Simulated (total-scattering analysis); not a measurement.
# Thermal motion in the zinc-blende solid solution (Hg₀.₄₄,Cd₀.₃₄,Zn₀.₂₂)S

512 atoms of the zinc-blende solid solution (Hg₀.₄₄,Cd₀.₃₄,Zn₀.₂₂)S were heated step by step at zero pressure. The method: classical molecular dynamics, Stillinger-Weber II-VI potential (Zhou et al., Phys. Rev. B 88, 085309 (2013)). On the left stands the X-ray G(r) at three temperatures, each an average over 5.2 ps, on the right the mean square displacement along one direction. The run at 2130 K is left out, neither a sound crystal nor a full liquid.

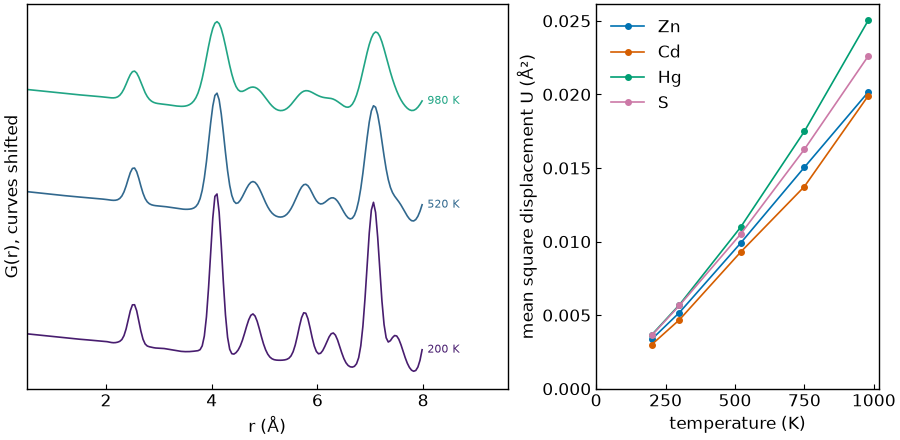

The peaks of G(r) are the distances between atoms; small ripples between them can come from the limited range of Q. Heating makes them wider and lower, since every atom swings further: U of S grows from 0.0036 Å² at 200 K to 0.023 Å² at 980 K. Over that range T rises 4.9-fold and U between 6.0-fold (Zn) and 6.8-fold (Hg), more than in proportion, since the vibrations aren't quite harmonic. The motion is classical, so U goes to zero with the temperature; real atoms keep their zero-point motion. None of the runs shown melted in its few picoseconds. A small perfect crystal without a surface can be heated well beyond its melting point before it melts.

Unless a measurement is named, the values are calculated.

Cost of the run (LAMMPS, dynamics of 29500 steps in all, Zn57Cd87Hg112S256, 512 atoms): 46 s of wall time on 1 thread of Intel Xeon Platinum 8259CL at 2.50GHz (Skylake/Cascade Lake), shared host.
